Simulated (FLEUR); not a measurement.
# Fixed-spin-moment curve of Ni3Pt with FLEUR, part 2 of 2

How stiff is the moment of Ni3Pt, and are there other minima?

FLEUR MaX-R8.1; PBE; all-electron FLAPW, Dirac cores, scalar-relativistic bands.

So far, magnetization (μB): step 2 (unconstrained state) 2.42; step 4 (with continued, fixed moment 2.637 μB a cell) 2.64.

## Step 5: Moment fixed at 2.11 μB

inp.xml reads:

```
<?xml version="1.0" encoding="UTF-8" standalone="no"?>
<fleurInput fleurInputVersion="0.39">
   <comment>
      Ni3Pt
   </comment>
   <calculationSetup>
      <cutoffs Kmax="3.6" Gmax="10.8" GmaxXC="10.8" numbands="0"/>
      <scfLoop itmax="120" minDistance="0.00002" maxIterBroyd="15" imix="Anderson" alpha="0.05" precondParam="0.0" spinf="2.0" sdNocoIR="T"/>
      <coreElectrons ctail="T" frcor="F" kcrel="0" coretail_lmax="0"/>
      <xcFunctional name="pbe" relativisticCorrections="F"/>
      <magnetism jspins="2" fixed_moment="2.11"/>
      <soc l_soc="F" theta="0.0" phi="0.0" spav="F"/>
      <expertModes spex="0" secvar="F"/>
      <geometryOptimization l_f="F" forcealpha="1.0" forcemix="BFGS" epsdisp="0.00001" epsforce="0.00001"/>
      <ldaU l_linMix="F" mixParam="0.05" spinf="1.0"/>
   </calculationSetup>
   <cell>
      <bzIntegration valenceElectrons="70.0" mode="hist" fermiSmearingEnergy="0.00183747">
         <kPointListSelection listName="default-1"/>
         <xi:include xmlns:xi="http://www.w3.org/2001/XInclude" href="kpts.xml"> </xi:include>
      </bzIntegration>
      <xi:include xmlns:xi="http://www.w3.org/2001/XInclude" href="sym.xml"> </xi:include>
      <bulkLattice scale="1.0">
         <bravaisMatrix>
            <row-1>    6.8494385534205611     0.0000000000000000     0.0000000000000000</row-1>
            <row-2>    0.0000000000000000     6.8494385534205611     0.0000000000000000</row-2>
            <row-3>    0.0000000000000000     0.0000000000000000     6.8494385534205611</row-3>
         </bravaisMatrix>
      </bulkLattice>
   </cell>
   <atomSpecies>
      <species name="Nickel (Ni1.000" element="Ni" atomicNumber="28">
         <mtSphere radius="2.36" gridPoints="781" logIncrement="0.016"/>
         <atomicCutoffs lmax="8" lnonsphr="6"/>
         <electronConfig flipSpins="F">
            <coreConfig>(1s1/2) (2s1/2) (2p1/2) (2p3/2)</coreConfig>
            <valenceConfig>(3s1/2) (3p1/2) (3p3/2) (4s1/2) (3d3/2) (3d5/2)</valenceConfig>
            <stateOccupation state="(3d3/2)" spinUp="1.6" spinDown="1.6"/>
            <stateOccupation state="(3d5/2)" spinUp="2.9" spinDown="1.9"/>
         </electronConfig>
         <energyParameters s="4" p="4" d="3" f="4"/>
         <lo type="SCLO" l="0" n="3" eDeriv="0"/>
         <lo type="SCLO" l="1" n="3" eDeriv="0"/>
      </species>
      <species name="Platinum (Pt)" element="Pt" atomicNumber="78">
         <mtSphere radius="2.36" gridPoints="781" logIncrement="0.017"/>
         <atomicCutoffs lmax="8" lnonsphr="6"/>
         <electronConfig flipSpins="F">
            <coreConfig>(1s1/2) (2s1/2) (2p1/2) (2p3/2) (3s1/2) (3p1/2) (3p3/2) (4s1/2) (3d3/2) (3d5/2) (4p1/2) (4p3/2) (5s1/2) (4d3/2) (4d5/2) (4f5/2) (4f7/2)</coreConfig>
            <valenceConfig>(5p1/2) (5p3/2) (6s1/2) (5d3/2) (5d5/2)</valenceConfig>
            <stateOccupation state="(6s1/2)" spinUp="0.500000" spinDown="0.500000"/>
            <stateOccupation state="(5d3/2)" spinUp="1.800000" spinDown="1.800000"/>
            <stateOccupation state="(5d5/2)" spinUp="2.700000" spinDown="2.700000"/>
         </electronConfig>
         <energyParameters s="6" p="6" d="5" f="5"/>
         <lo type="SCLO" l="1" n="5" eDeriv="0"/>
      </species>
   </atomSpecies>
   <atomGroups>
      <atomGroup species="Nickel (Ni1.000">
         <relPos label="                   1">1.000/2.000 .0000000000 1.000/2.000</relPos>
         <relPos label="                   2">.0000000000 1.000/2.000 1.000/2.000</relPos>
         <relPos label="                   3">1.000/2.000 1.000/2.000 .0000000000</relPos>
         <force calculate="T" relaxXYZ="TTT"/>
      </atomGroup>
      <atomGroup species="Platinum (Pt)">
         <relPos label="                   4">.0000000000 .0000000000 .0000000000</relPos>
         <force calculate="T" relaxXYZ="TTT"/>
      </atomGroup>
   </atomGroups>
   <output dos="F" band="F" slice="F">
      <bandDOS minEnergy="-.5*Htr" maxEnergy="0.5*Htr" sigma="0.015" storeEVData="T"/>
      <plotting iplot="0" polar="F">
         <plot TwoD="T" vec1="  1.0  0.0  0.0" vec2="  0.0  1.0  0.0" vec3="  0.0  0.0  1.0" zero="  0.0  0.0  0.0" file="plot"/>
      </plotting>
      <moessbauerParams electricFieldGradient="F" isomerShift="F" coreHyperfine="F" valenceHyperfine="F"/>
   </output>
</fleurInput>
```

The run is started by

```bash
OMP_NUM_THREADS=1 mpirun -n 4 fleur_MPI > fleur.log
```

Log:

```text
[banner, memory and clock lines left out]
Welcome to FLEUR        (www.flapw.de)
      MaX-Release 8.1          (www.max-centre.eu)

 ========== k-point set info ==========
 Selected k-point list: default-1
 k-point list type: mesh
 10 x 10 x 10
 Number of k points: 56

 [... set-up left out ...]
 Iteration:     1   Distance:       2.97641767 me/bohr^3
 Iteration:     2   Distance:       2.82062405 me/bohr^3
 Iteration:     3   Distance:       1.90298107 me/bohr^3
 Iteration:     4   Distance:       0.34767098 me/bohr^3
 Iteration:     5   Distance:       0.29334908 me/bohr^3
[...]
<sumOfEigenvalues value="   -13942.5638487187">
               <coreElectrons value="-13889.1994373263"/>
               <valenceElectrons value="-53.3644113924"/>
            </sumOfEigenvalues>
         [... left out ...]
            <freeEnergy value="-23009.2323200875"/>
            <extrapolationTo0K value="-23009.2311940207"/>
         </totalEnergy>
         <densityConvergence units="me/bohr^3">
            <chargeDensity spin="1" distance="0.0000032155"/>
            <chargeDensity spin="2" distance="0.0000043388"/>
            <overallChargeDensity distance="0.0000068407"/>
            <spinDensity distance="0.0000033961"/>
         </densityConvergence>
      </iteration>
```

It took 45 s on 4 MPI ranks of Arm Neoverse N1, shared host; peak memory 0.22 GiB.

This step gave:

| Property | Result |
| --- | --- |
| magnetization | 2.11 μB |

Its energy lies +9.2 meV a cell from the free run's.

## Step 6: Moment fixed at 3.164 μB

Changes to inp.xml since step 5:

```diff
@@ -10,3 +10,3 @@
       <xcFunctional name="pbe" relativisticCorrections="F"/>
-      <magnetism jspins="2" fixed_moment="2.11"/>
+      <magnetism jspins="2" fixed_moment="3.164"/>
       <soc l_soc="F" theta="0.0" phi="0.0" spav="F"/>
```

Log:

```text
[banner, memory and clock lines left out]
Welcome to FLEUR        (www.flapw.de)
      MaX-Release 8.1          (www.max-centre.eu)

 ========== k-point set info ==========
 Selected k-point list: default-1
 k-point list type: mesh
 10 x 10 x 10
 Number of k points: 56

 [... set-up left out ...]
 Iteration:     1   Distance:       6.93699160 me/bohr^3
 Iteration:     2   Distance:       6.55811562 me/bohr^3
 Iteration:     3   Distance:       3.81962324 me/bohr^3
 Iteration:     4   Distance:       0.58778019 me/bohr^3
 Iteration:     5   Distance:       0.62549433 me/bohr^3
[...]
<sumOfEigenvalues value="   -13942.6571429258">
               <coreElectrons value="-13889.1460281787"/>
               <valenceElectrons value="-53.5111147471"/>
            </sumOfEigenvalues>
         [... left out ...]
            <freeEnergy value="-23009.2297972355"/>
            <extrapolationTo0K value="-23009.2289341755"/>
         </totalEnergy>
         <densityConvergence units="me/bohr^3">
            <chargeDensity spin="1" distance="0.0000098338"/>
            <chargeDensity spin="2" distance="0.0000097031"/>
            <overallChargeDensity distance="0.0000097735"/>
            <spinDensity distance="0.0000169170"/>
         </densityConvergence>
      </iteration>
```

Elapsed: 47 s, on 4 MPI ranks; peak memory 0.22 GiB; 3.2 min of CPU time.

Numbers from this step:

```yaml
magnetization: 3.164 μB
```

Its energy lies +77.8 meV a cell from the free run's.

## Step 7: The curve

The other moments were run in the same way.

Table of energy over the lowest by total spin moment:

```
total spin moment (μB a cell)  energy over the lowest (meV a cell)
                         0.00                                  105
                         0.53                                 96.1
                         1.05                                 71.2
                         1.58                                 38.7
                         2.11                                 9.20
                         2.42                                    0
                         2.64                                 3.74
                         3.16                                 77.8
                         3.69                                  259
                         4.22                                  602
```

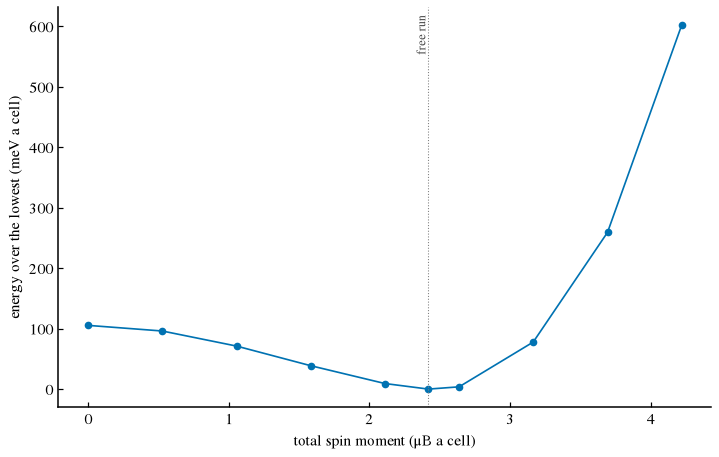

Energy over the lowest against total spin moment.

The moment, largest sphere moment by total spin moment:

```
total spin moment (μB a cell)  moment, largest sphere moment (μB)
                         0.00                                   0
                         0.53                               0.164
                         1.05                               0.324
                         1.58                               0.482
                         2.11                               0.633
                         2.42                               0.717
                         2.64                               0.776
                         3.16                               0.922
                         3.69                                1.06
                         4.22                                1.17
```

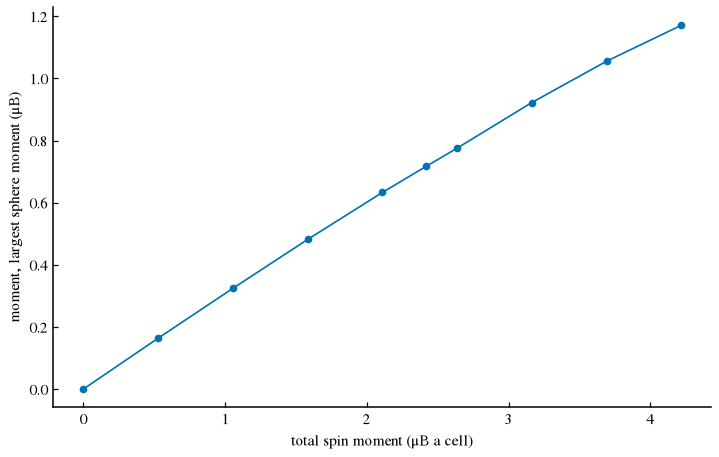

Moment, largest sphere moment against total spin moment.

## Step 8: Outcome

| Property | Result |
| --- | --- |
| moment of the free run | 2.42 μB a cell |
| moment of the lowest point | 2.42 μB a cell |
| energy of the spinless run | 105 meV a cell over the lowest |

What this shows: The lowest point lies 105 meV a cell under the spinless run, in free energy at a smearing of 0.05 eV. The point at zero is the spinless run. Opposed orders, which also have no total moment, were not run.

[Logs and program files are shortened in this print: banners, set-up blocks, solver, clock and traceback lines can be left out without a mark of their own.]

[Logs are printed without paths, hosts, clocks, repeated set-up lines and the standing remarks that a program may print on its own settings, such as how far it seeks lower states.]

[Hosts, paths, dates, database ids (printed as entryN), source tags and the programs' standing remarks are cut or masked in the printed files.]

[Where a cell is said to come from a database of computed structures, the database is the Materials Project.]
